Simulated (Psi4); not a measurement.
**O3 (SMILES O=[O+][O-]), step by step**

We compute a structure relaxation (B3LYP-D3(BJ)/def2-SVP), then vibrational wavenumbers of O3. 

The calculation is run with Psi4 1.11.

**The experiment to reproduce.**

NIST CCCBDB quotes, for the gas: dipole moment 0.53 D.

How close the calculation comes is told below.

## (1) Starting point

O3 has 3 atoms, charge 0, and is taken as a singlet. As SMILES, `O=[O+][O-]`. The shape is that of a PBE0-D4/def2-TZVP optimisation. The run starts from this shape.

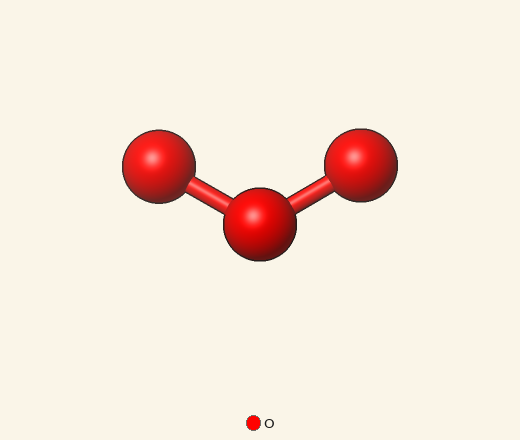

Viewed from a chosen angle; oxygen red.

## (2) A structure relaxation at B3LYP-D3(BJ)/def2-SVP (density fitting) (run 1)

Contents of o3.xyz:

```xyz
3
O3
O      0.848700    -0.535900     0.409500
O     -0.228900    -0.317600    -0.159400
O     -0.619800     0.853500    -0.250100
```

Contents of run.py:

```python
import psi4

psi4.set_memory('1600 MB')
psi4.set_num_threads(1)
psi4.core.set_output_file('run.log', False)

with open('o3.xyz') as f:
    atoms = ''.join(f.readlines()[2:])
molecule = psi4.geometry('0 1\n' + atoms + '')

psi4.set_options(dict(geom_maxiter=60))

result, w = psi4.optimize("b3lyp-d3bj2b/def2-SVP", return_wfn=True)
print('E =', round(result, 9))
print(molecule.to_string(dtype='xyz', units='Angstrom'))
for k, v in sorted(psi4.core.scalar_variables().items()):
    print(f'{k:45s} {v:18.10f}')
```

On the command line:

```console
$ python run.py
```

run.log:

```text
[...]
  Running in cs symmetry.
[...]
  Nuclear repulsion =   70.641648328371076
[...]
  Multiplicity = 1
[...]
  Nalpha       = 12
  Nbeta        = 12
[...]
    Number of basis functions: 42
[...]
   @DF-RKS iter   1:  -225.08583209651906   -3.70253e-02   2.02028e-02 ADIIS/DIIS
[...]
   @DF-RKS iter   8:  -225.23153606909324   -3.70335e-11   3.90532e-09 DIIS
[...]
    Orbital Energies [Eh]
    ---------------------
    Doubly Occupied:
       1Ap   -19.428993     2Ap   -19.246980     3Ap   -19.246848
       4Ap    -1.372250     5Ap    -1.099934     6Ap    -0.758841
       1App   -0.613138     7Ap    -0.597841     8Ap    -0.589204
       2App   -0.365993     9Ap    -0.348967    10Ap    -0.335969
[...]
  @DF-RKS Final Energy:  -225.23153606909324
   => Energetics <=
    Nuclear Repulsion Energy =             69.9736435637918532
    One-Electron Energy =                -447.5619521314295071
    Two-Electron Energy =                 173.0185278047899828
    DFT Exchange-Correlation Energy =     -20.6605049630153275
    Empirical Dispersion Energy =          -0.0012503432301879
    VV10 Nonlocal Energy =                  0.0000000000000000
    Total Energy =                       -225.2315360690932380
[...]
 Multipole Moments:
 ------------------------------------------------------------------------------------
     Multipole            Electronic (a.u.)      Nuclear  (a.u.)        Total (a.u.)
 ------------------------------------------------------------------------------------
 L = 1.  Multiply by 2.5417464519 to convert [e a0] to [Debye]
 Dipole X            :         -0.1629786            0.0000000           -0.1629786
 Dipole Y            :         -0.1874195           -0.0000000           -0.1874195
 Dipole Z            :          0.0000000            0.0000000            0.0000000
 Magnitude           :                                                    0.2483709
[...]
  -Total Gradient:
     Atom            X                  Y                   Z
    ------   -----------------  -----------------  -----------------
       1        0.000056383421    -0.000017522779     0.000000000000
       2       -0.000029897703    -0.000033225147     0.000000000000
       3       -0.000024906083     0.000052564691     0.000000000000
[...]
    Final optimized geometry and variables:
    Molecular point group: cs
    Full point group: Cs
    Geometry (in Angstrom), charge = 0, multiplicity = 1:
    O            0.949964759943    -0.543184827765     0.000000000000
    O           -0.280145704186    -0.322161473886     0.000000000000
    O           -0.669819055757     0.865346301651     0.000000000000
[...]
```

On the terminal:

```text
Some dependencies such as QCElemental have not yet finished migration to pydantic v2. If issues are encountered please downgrade pydantic or upgrade QCElemental as appropriate
Optimizer: Optimization complete!
E = -225.231536069
3
0 1 O3
O                     0.949964759943    -0.543184827765     0.000000000000
O                    -0.280145704186    -0.322161473886     0.000000000000
O                    -0.669819055757     0.865346301651     0.000000000000

B3LYP-D3(BJ) DISPERSION CORRECTION ENERGY          -0.0012503432
CURRENT ENERGY                                   -225.2315360691
CURRENT REFERENCE ENERGY                         -225.2315360691
DD SOLVATION ENERGY                                 0.0000000000
DFT FUNCTIONAL TOTAL ENERGY                      -225.2302857259
DFT TOTAL ENERGY                                 -225.2315360691
DFT VV10 ENERGY                                     0.0000000000
DFT XC ENERGY                                     -20.6605049630
DISPERSION CORRECTION ENERGY                       -0.0012503432
GRID ELECTRONS ALPHA                               11.9999980061
GRID ELECTRONS BETA                                11.9999980061
GRID ELECTRONS TOTAL                               23.9999960121
NUCLEAR REPULSION ENERGY                           69.9736435638
ONE-ELECTRON ENERGY                              -447.5619521314
OPTIMIZATION ITERATIONS                             4.0000000000
PCM POLARIZATION ENERGY                             0.0000000000
PE ENERGY                                           0.0000000000
SCF ITERATION ENERGY                             -225.2315360691
SCF ITERATIONS                                      8.0000000000
SCF TOTAL ENERGY                                 -225.2315360691
TWO-ELECTRON ENERGY                               173.0185278048
XC GRID RADIAL POINTS                              75.0000000000
XC GRID SPHERICAL POINTS                          302.0000000000
XC GRID TOTAL POINTS                            62304.0000000000
```

Run time: 12 s. Hardware: 1 thread of Intel Xeon Platinum 8259CL at 2.50GHz (Skylake/Cascade Lake), shared host; peak memory 0.3 GiB.

Steps, from the record of the run:

```csv
step,energy from the first frame kept (eV),largest force (eV/Å)
0,0.0000,0.7557
1,-0.0077,0.3272
2,-0.0082,0.2089
3,-0.0088,0.0030
```

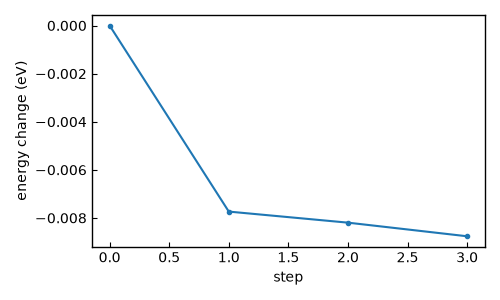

Energy along the run.

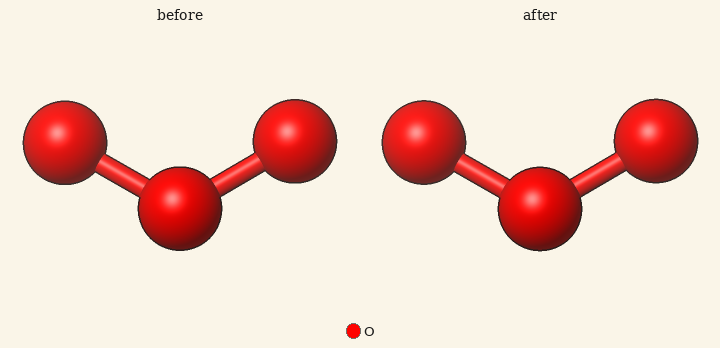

Before and after, at one scale.

After the run. Bond lengths: O1–O2 1.250 Å, O2–O3 1.250 Å. Angles: O1–O2–O3 118.4°.

## (3) Vibrational wavenumbers at B3LYP-D3(BJ)/def2-SVP (density fitting) (run 2)

Contents of calc.inp:

```
memory 1600 mb

molecule mol {
  0 1
  O      0.856767    -0.540859     0.413407
  O     -0.231191    -0.320782    -0.160995
  O     -0.625576     0.861641    -0.252411
  units angstrom
}

set globals {
  basis def2-SVP
  t 700.0
  rotational_symmetry_number 2
}

result, w = frequency('b3lyp-d3bj2b', return_wfn=True)
```

On the command line:

```console
$ psi4 calc.inp calc.out -n 1
```

calc.out (excerpt; [...] marks lines left out):

```text
[...]
  Running in cs symmetry.
[...]
  Nuclear repulsion =   69.973627818619676
[...]
  Multiplicity = 1
[...]
  Nalpha       = 12
  Nbeta        = 12
[...]
    Number of basis functions: 42
[...]
   @DF-RKS iter   1:  -225.08323694830401   -8.36293e-02   2.03529e-02 ADIIS/DIIS
[...]
  Running in c1 symmetry.
[...]
   @DF-RKS iter  10:  -225.23153606897191   -5.65592e-12   5.49025e-09 DIIS
[...]
    Orbital Energies [Eh]
    ---------------------
    Doubly Occupied:
       1A    -19.428992     2A    -19.246980     3A    -19.246848
       4A     -1.372250     5A     -1.099934     6A     -0.758841
       7A     -0.613138     8A     -0.597841     9A     -0.589204
      10A     -0.365993    11A     -0.348967    12A     -0.335970
[...]
  @DF-RKS Final Energy:  -225.23153606897191
   => Energetics <=
    Nuclear Repulsion Energy =             69.9736179527445756
    One-Electron Energy =                -447.5619034717249178
    Two-Electron Energy =                 173.0185041409218343
    DFT Exchange-Correlation Energy =     -20.6605043477022221
    Empirical Dispersion Energy =          -0.0012503432111885
    VV10 Nonlocal Energy =                  0.0000000000000000
    Total Energy =                       -225.2315360689719057
[...]
 Multipole Moments:
[...]
  -Total Gradient:
     Atom            X                  Y                   Z
    ------   -----------------  -----------------  -----------------
       1        0.000056985288    -0.000017462245     0.000000014666
       2       -0.000030465580    -0.000033920572    -0.000000049793
       3       -0.000024939987     0.000053199673     0.000000037765
[...]
  ==> Harmonic Vibrational Analysis <==
[...]
  Freq [cm^-1]                 763.4024           1253.7042           1281.3499
[...]
  IR activ [km/mol]            11.4267             170.1479             0.3718
[...]
  Total E_0, Enthalpy at 0 [K]                                                         -225.22402163 [Eh]
[...]
  Total H, Enthalpy at  700.00 [K]                                                     -225.21331814 [Eh]
[...]
  Total G, Gibbs energy at  700.00 [K]                                                 -225.28660057 [Eh]
[...]
```

Run time: 26 s. Hardware: 1 thread of Intel Xeon Platinum 8259CL at 2.50GHz (Skylake/Cascade Lake), shared host; peak memory 0.3 GiB.

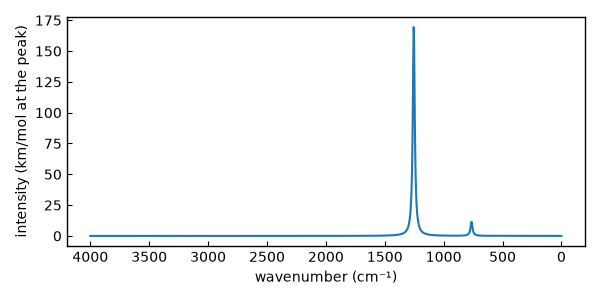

Harmonic infrared spectrum, unscaled, lines broadened by 10 cm⁻¹.

## (4) Results

| quantity | value |
| --- | --- |
| run 1, B3LYP-D3(BJ)/def2-SVP: total energy at the end | -225.23154 Eh |
| run 1, B3LYP-D3(BJ)/def2-SVP: dipole moment | 0.63 D |
| run 1, B3LYP-D3(BJ)/def2-SVP: HOMO energy | -9.14 eV |
| run 1, B3LYP-D3(BJ)/def2-SVP: LUMO energy | -5.02 eV |
| run 1, B3LYP-D3(BJ)/def2-SVP: HOMO–LUMO gap | 4.12 eV |
| run 1, B3LYP-D3(BJ)/def2-SVP: dispersion energy | -3.28 kJ/mol |
| run 2, B3LYP-D3(BJ)/def2-SVP: lowest harmonic wavenumber | 763 cm⁻¹ |
| run 2, B3LYP-D3(BJ)/def2-SVP: highest harmonic wavenumber | 1281 cm⁻¹ |
| run 2, B3LYP-D3(BJ)/def2-SVP: zero-point energy | 19.7 kJ/mol |
| run 2, B3LYP-D3(BJ)/def2-SVP: ideal-gas entropy at 700 K (symmetry number 2 as used) | 65.7 cal/(mol K) |

The optimisation (run 1, B3LYP-D3(BJ)/def2-SVP) took 4 steps and changed the energy by -0.009 eV. All 3 modes (run 2, B3LYP-D3(BJ)/def2-SVP) are real, so the shape is a minimum at this level. The measured dipole moment is 0.53 D (NIST CCCBDB); the computed value is 0.10 D (19 %) too high.
